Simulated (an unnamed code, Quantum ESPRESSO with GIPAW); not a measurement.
# Shieldings and field gradients in MgSe

Aim: the magnetic shielding tensor of every site in MgSe and the field gradients at its nuclei.

Main program and level: Quantum ESPRESSO with GIPAW 8.0dev (patched build); DFT, PBE, plane-wave PAW (pslibrary 1.0.0 recipes), scalar-relativistic, GIPAW; a patched development version of the program.

## 1. The starting structure

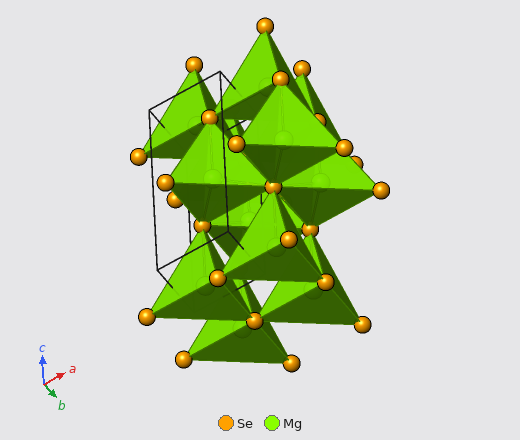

The starting structure, seen from a free direction (selenium orange, magnesium green). 2×2×1 cells are drawn. Some periodic images of atoms are drawn too.

The cell is a computed entry of the Materials Project; it need not be the form that is stable at ambient conditions.

A relaxation of the atoms beforehand (unnamed code) moved none by more than 0.003 Å.

## 2. Ground state

GIPAW is a response on top of the ground state, so the wavefunctions come first. Their errors pass straight into the induced current, hence the tight threshold. No empty states are asked for: the response is solved without them. The mesh has a spacing of 0.25 Å⁻¹ at most. The PAW files were made with ld1.x from the pslibrary 1.0.0 recipes, with GIPAW reconstruction switched on.

scf.in reads:

```
&control
  calculation = 'scf'
  prefix = 'x'
  outdir = './tmp/'
  pseudo_dir = './'
/
&system
  ibrav = 0
  nat = 4
  ntyp = 2
  ecutwfc = 65
  ecutrho = 390
  nbnd = 16
/
&electrons
  conv_thr = 1.0d-10
  mixing_beta = 0.7
  electron_maxstep = 100
/
ATOMIC_SPECIES
  Se 78.971 Se.pbe-n-kjpaw_psl.1.0.0-gipaw.UPF
  Mg 24.305 Mg.pbe-spnl-kjpaw_psl.1.0.0-gipaw.UPF
CELL_PARAMETERS angstrom
  4.22146721 0.00000000 0.00000000
  -2.11073361 3.65589785 0.00000000
  0.00000000 0.00000000 6.81671783
ATOMIC_POSITIONS crystal
  Se 0.33333333 0.66666667 0.37668776
  Se 0.66666667 0.33333333 0.87668776
  Mg 0.33333333 0.66666667 0.99831224
  Mg 0.66666667 0.33333333 0.49831224
K_POINTS automatic
  7 7 4 0 0 0
```

Launch:

```
> mpirun -np 2 pw.x -nk 2 -in scf.in > scf.out
```

The program printed:

```text
using ibrav=0 with symmetry is DISCOURAGED, use correct ibrav instead

     bravais-lattice index     =            0
     lattice parameter (alat)  =       7.9774  a.u.
     unit-cell volume          =     709.9527 (a.u.)^3
     number of atoms/cell      =            4
     number of atomic types    =            2
     number of electrons       =        32.00
     number of Kohn-Sham states=           16
     kinetic-energy cutoff     =      65.0000  Ry
     charge density cutoff     =     390.0000  Ry
     scf convergence threshold =      1.0E-10
     mixing beta               =       0.7000
     number of iterations used =            8  plain     mixing
     Exchange-correlation= SLA-PW-PBX-PBC
                           (   1   4   3   4   0   0   0)
[...]
Se                6.00    78.97100     Se( 1.00)
     Mg               10.00    24.30500     Mg( 1.00)

     12 Sym. Ops. (no inversion) found ( 6 have fractional translation)
[...]
number of k points=    24
[...]
Dense  grid:    92427 G-vectors     FFT dimensions: (  54,  54,  90)

     Smooth grid:    50305 G-vectors     FFT dimensions: (  45,  45,  72)

     Check: negative core charge=   -0.000010

     Initial potential from superposition of free atoms

     starting charge      31.9980, renormalised to      32.0000
     Starting wfcs are   18 randomized atomic wfcs

     Self-consistent Calculation

     iteration #  1     ecut=    65.00 Ry     beta= 0.70
     Davidson diagonalization with overlap
     ethr =  1.00E-02,  avg # of iterations =  2.0

     Threshold (ethr) on eigenvalues was too large:
     Diagonalizing with lowered threshold

     Davidson diagonalization with overlap
     ethr =  6.60E-04,  avg # of iterations =  2.0

     total energy              =    -661.73658716 Ry
     estimated scf accuracy    <       0.19790221 Ry

     iteration #  2     ecut=    65.00 Ry     beta= 0.70
     Davidson diagonalization with overlap
     ethr =  6.18E-04,  avg # of iterations =  4.0

     total energy              =    -661.79629237 Ry
     estimated scf accuracy    <       0.03986378 Ry

     iteration #  3     ecut=    65.00 Ry     beta= 0.70
[...]
total energy              =    -661.80316850 Ry
     estimated scf accuracy    <       0.00084961 Ry

[...]
total energy              =    -661.80367280 Ry
[...]
iteration # 10     ecut=    65.00 Ry     beta= 0.70
     Davidson diagonalization with overlap
     ethr =  8.76E-13,  avg # of iterations =  4.4

     total energy              =    -661.80367280 Ry
     estimated scf accuracy    <          6.0E-10 Ry

     iteration # 11     ecut=    65.00 Ry     beta= 0.70
     Davidson diagonalization with overlap
     ethr =  8.76E-13,  avg # of iterations =  2.0

     End of self-consistent calculation
     [one-electron energies left out]

!    total energy              =    -661.80367280 Ry
     total all-electron energy =    -10522.067801 Ry
     estimated scf accuracy    <          2.4E-11 Ry

     The total energy is the sum of the following terms:
     one-electron contribution =    -237.02261997 Ry
     hartree contribution      =     120.11290259 Ry
     xc contribution           =     -48.19339863 Ry
     ewald contribution        =    -127.89104049 Ry
     one-center paw contrib.   =    -368.80951630 Ry

     convergence has been achieved in  11 iterations
[...]
JOB DONE.
```

Elapsed: 27 s, on 2 MPI ranks of Arm Neoverse V2, shared host; peak memory 0.28 GiB; 54 s of CPU time.

It converged in 11 cycles to an estimated accuracy of 2e-11 Ry, on 24 irreducible k-points.

## 3. GIPAW: job nmr

The job finds the current that a weak uniform field induces (applied as a long wave, q_gipaw) and the field that this current makes at each nucleus. On atoms with p or d valence electrons much of the paramagnetic part arises close to the nucleus, where the PAW partial waves rebuild the true states. pawproj makes the reconstruction use the PAW data sets' own projectors.

nmr.in reads:

```
&inputgipaw
  job = 'nmr'
  prefix = 'x'
  tmp_dir = './tmp/'
  restart_mode = 'from_scratch'
  verbosity = 'low'
  q_gipaw = 0.01
  spline_ps = .true.
  conv_threshold = 1.0d-14
  use_nmr_macroscopic_shape = .true.
  pawproj(1) = .true.
  pawproj(2) = .true.
/
```

Launch:

```
> mpirun -np 2 gipaw.x -nk 2 -in nmr.in > nmr.out
```

The program printed:

```text
[banner, memory and clock lines left out]
[a note of our patched build left out]

     Parallelizing q-star over 1 images

     IMPORTANT: XC functional enforced from input :
     Exchange-correlation= PBE
                           (   1   4   3   4   0   0   0)
     Any further DFT definition will be discarded
     Please, verify this is what you really want

     Check: negative core charge=   -0.000010
[...]
projs nearly linearly dependent: l=0  n1,n2= 1, 2  s=  0.99221778
[...]
WARNING: some symmetry operations do not permute x, y and z, so the susceptibility and the shape term are
     wrong: all shieldings move alike (in wurtzite BN nosym gave 13 and 6 ppm more at 3 and 6 points an axis).
     Run pw.x with nosym, and raise the mesh until the susceptibility stays

     alpha_pv=    148.8775 eV

     spline_ps is .false., expect some extrapolation errors

     q-space interpolation up to    78.00 Rydberg

     GIPAW job: nmr
     NMR macroscopic correction: yes
             0.6667          0.0000          0.0000
             0.0000          0.6667          0.0000
             0.0000          0.0000          0.6667
[...]
Computing the magnetic susceptibility     isolve=0    ethr=  0.1000E-13
     Starting from scratch
     k-point #    1 of    12      pool #  1    cpu time:       1.1
     cdiaghg: 5 of 62 basis vectors are nearly dependent and left out; further cases are not reported
[...]
cdiaghg: 4 of 46 basis vectors are nearly dependent and left out; further cases are not reported
     cdiaghg: 4 of 46 basis vectors are nearly dependent and left out; further cases are not reported
[...]
End of magnetic susceptibility calculation

     f-sum rule (1st term):
           -26.3197         -0.0000         -0.0000
            -0.0000        -26.3197          0.0000
             0.0000         -0.0000        -26.3095

     f-sum rule (2nd term):
            -0.4176         -0.0000         -0.0000
            -0.0000         -0.4176          0.0000
             0.0000          0.0000         -0.4171

     f-sum rule (should be   -26.7224):
           -26.7373         -0.0000         -0.0000
            -0.0000        -26.7373          0.0000
             0.0000         -0.0000        -26.7266

[... susceptibilities left out ...]
     Contributions to the NMR chemical shifts: -------------------------------

     Macroscopic shape contribution in ppm:                    7.52
             9.2914          0.0000         -0.0000
             0.0000          9.2914          0.0000
            -0.0000         -0.0000          3.9840

     Core contribution in ppm:

     Atom  1  Se  pos: ( -0.000000  0.577350  0.608266)  core sigma:        2991.47
     Atom  2  Se  pos: (  0.500000  0.288675  1.415653)  core sigma:        2991.47
     Atom  3  Mg  pos: ( -0.000000  0.577350  1.612049)  core sigma:         412.82
     Atom  4  Mg  pos: (  0.500000  0.288675  0.804662)  core sigma:         412.82

     Bare contribution in ppm:

     Atom  1  Se  pos: ( -0.000000  0.577350  0.608266)  bare sigma:          47.90
[...]
Atom  2  Se  pos: (  0.500000  0.288675  1.415653)  bare sigma:          47.90
[...]
Atom  3  Mg  pos: ( -0.000000  0.577350  1.612049)  bare sigma:          92.09
[...]
Atom  4  Mg  pos: (  0.500000  0.288675  0.804662)  bare sigma:          92.09
[...]
Diamagnetic contribution in ppm:

     Atom  1  Se  pos: ( -0.000000  0.577350  0.608266)  dia sigma:         -12.38
[...]
Atom  2  Se  pos: (  0.500000  0.288675  1.415653)  dia sigma:         -12.38
[...]
Atom  3  Mg  pos: ( -0.000000  0.577350  1.612049)  dia sigma:         167.80
[...]
Atom  4  Mg  pos: (  0.500000  0.288675  0.804662)  dia sigma:         167.80
[...]
Paramagnetic contribution in ppm:

     Atom  1  Se  pos: ( -0.000000  0.577350  0.608266)  para sigma:       -1318.45
[...]
Atom  2  Se  pos: (  0.500000  0.288675  1.415653)  para sigma:       -1318.45
[...]
Atom  3  Mg  pos: ( -0.000000  0.577350  1.612049)  para sigma:         166.56
[...]
Atom  4  Mg  pos: (  0.500000  0.288675  0.804662)  para sigma:         166.56
[...]
Paramagnetic US occ-occ contribution in ppm:

     Atom  1  Se  pos: ( -0.000000  0.577350  0.608266)  para_oo sigma:          -7.08
[...]
Atom  2  Se  pos: (  0.500000  0.288675  1.415653)  para_oo sigma:          -7.08
[...]
Atom  3  Mg  pos: ( -0.000000  0.577350  1.612049)  para_oo sigma:          -0.58
[...]
Atom  4  Mg  pos: (  0.500000  0.288675  0.804662)  para_oo sigma:          -0.58
[...]
Paramagnetic US L_R Q_R contribution in ppm:

     Atom  1  Se  pos: ( -0.000000  0.577350  0.608266)  para_lq sigma:         416.27
[...]
Atom  2  Se  pos: (  0.500000  0.288675  1.415653)  para_lq sigma:         416.27
[...]
Atom  3  Mg  pos: ( -0.000000  0.577350  1.612049)  para_lq sigma:        -356.93
[...]
Atom  4  Mg  pos: (  0.500000  0.288675  0.804662)  para_lq sigma:        -356.93
[...]
Total NMR chemical shifts in ppm: ---------------------------------------
     (adopting the Simpson convention for anisotropy and asymmetry)-----------

     Atom  1  Se  pos: ( -0.000000  0.577350  0.608266)  Total sigma:        2125.25
          2119.8192         -0.0000          0.0000
            -0.0000       2119.8192         -0.0000
             0.0000         -0.0000       2136.1187

     Se      1    anisotropy:     16.30    eta:    0.0000
[...]
Atom  2  Se  pos: (  0.500000  0.288675  1.415653)  Total sigma:        2125.25
[... its tensor is left out ...]
     Atom  3  Mg  pos: ( -0.000000  0.577350  1.612049)  Total sigma:         489.27
           493.1179          0.0000          0.0000
             0.0000        493.1179         -0.0000
             0.0000         -0.0000        481.5752

     Mg      3    anisotropy:    -11.54    eta:    0.0000
[...]
Atom  4  Mg  pos: (  0.500000  0.288675  0.804662)  Total sigma:         489.27
[... its tensor is left out ...]
```

Run time: 9.7 min. Hardware: 2 MPI ranks; peak memory 0.28 GiB; 19 min of CPU time.

The f-sum rule is met to 0.015 of 26.7 (0.06 %). Converged shieldings require that this miss be small, but a small miss does not prove them. gipaw.x warns that with these symmetry operations the susceptibility and the shape term are unreliable; the other terms are not touched.

From the symmetric part of each tensor, with principal values σ11 ≤ σ22 ≤ σ33: σ_iso is their mean, the span is σ33 − σ11 and the skew 3(σ_iso − σ22)/span. (gipaw.x prints an anisotropy in another convention.)

```tsv
site	atom no.	atoms in cell	σ_iso (ppm)	span (ppm)	skew
Se	1	2	2117.7	21.6	1.00
Mg	3	2	481.7	6.2	-1.00
```

The printed totals hold a macroscopic shape term of 7.5 ppm, which is taken off the shieldings here and below (some reference lines add a sphere's term back, as they say). It is the term of a spherical sample, from the valence susceptibility, a rough estimate, since the susceptibility converges slowly and lacks part of the PAW terms, above all in hexagonal and trigonal cells. Differences within the crystal don't depend on it, but shieldings of different compounds can't be compared to better than a few ppm without it.

An axis of order three or more runs through Se and Mg, so two principal values coincide and the skew is ±1. In this run the largest span is that of Se (site symmetry 3m), with principal values 2110.5, 2110.5 and 2132.1 ppm.

How the isotropic values are made up (ppm). The core part is that of the free atom's core; bare is the current of the smooth valence states; the last two are what the PAW spheres add to the diamagnetic and the paramagnetic current:

```tsv
site	core	bare	reconstruction, dia	reconstruction, para
Se	2991.5	47.9	-12.4	-909.3
Mg	412.8	92.1	167.8	-191.0
```

(Part 1 of 2 ends here.)

[Banner, clock, file and message-heading lines were taken out of the pw.x and gipaw.x logs.]

[Logs are printed without paths, hosts, clocks, repeated set-up lines and the standing remarks that a program may print on its own settings, such as how far it seeks lower states.]

[Hosts, paths, dates, database ids (printed as entryN), source tags and the programs' standing remarks are cut or masked in the printed files.]

[Where no reference line passes its bar on scatter, no shift is given, so a measured shift of this compound may stand uncompared.]
